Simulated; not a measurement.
# Optical response of SiC

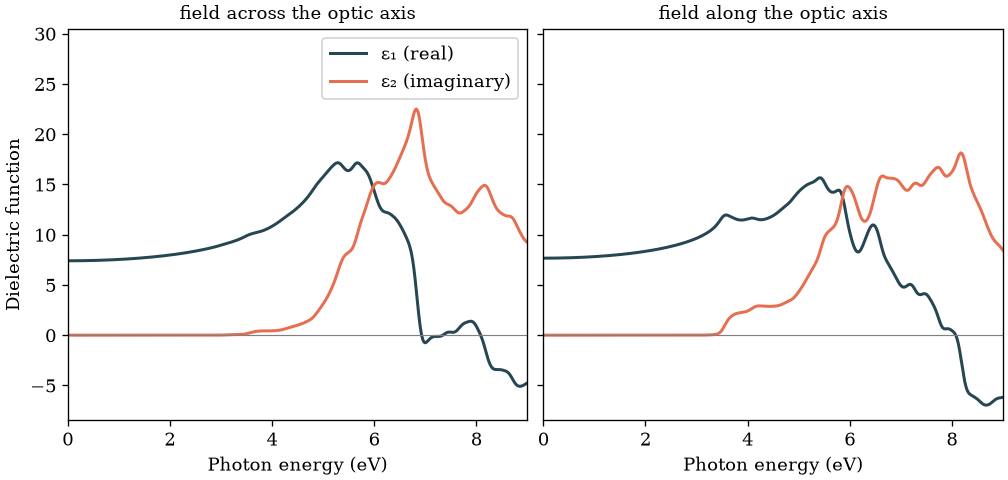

SiC in the hexagonal space group P6₃mc, with a = 3.081 Å and c = 15.125 Å. The run used PBEsol, for independent particles, on a mesh of 9 × 9 × 2 k-points with the bands interpolated in between, with Gaussian lines of 0.17 eV full width.

With the ions held still, the dielectric constant at zero frequency is 7.40 with the field across the optic axis; its root, 2.72, is the refractive index between the lattice vibrations and the gap. ε₂ is largest at 6.8 eV, where it reaches 22.5, with a further clear peak at 8.2 eV. ε₁ first turns negative at 6.9 eV. With the field along the optic axis, ε₁ starts from 7.66 (an index of 2.77). ε₂ is largest at 8.2 eV, where it reaches 18.1, with further clear peaks at 6.0 and 6.6 eV. ε₁ turns negative at 8.1 eV. The smallest vertical gap is 3.02 eV, yet ε₂ stays very small up to about 3.5 eV: the transitions in between are weak.

The attraction between electron and hole is left out; it would move strength to lower energies. Local fields are left out too. The smallest gap of all, 1.90 eV, is indirect; the weak absorption that sets in there needs phonons and is missing here. PBEsol as a rule gives too small gaps, so direct absorption probably starts at a higher energy in the real crystal. SiC occurs in many stackings of the same layers; this is one of them.

Values given without a source come from calculations.

Cost of the run (SCF, optical response and bands, PBEsol, SiC, 12 atoms, k-mesh 7×7×2, cutoff 420 eV, dense mesh 9×9×2): 41 s of wall time on 8 threads of Arm Neoverse V2, shared host.
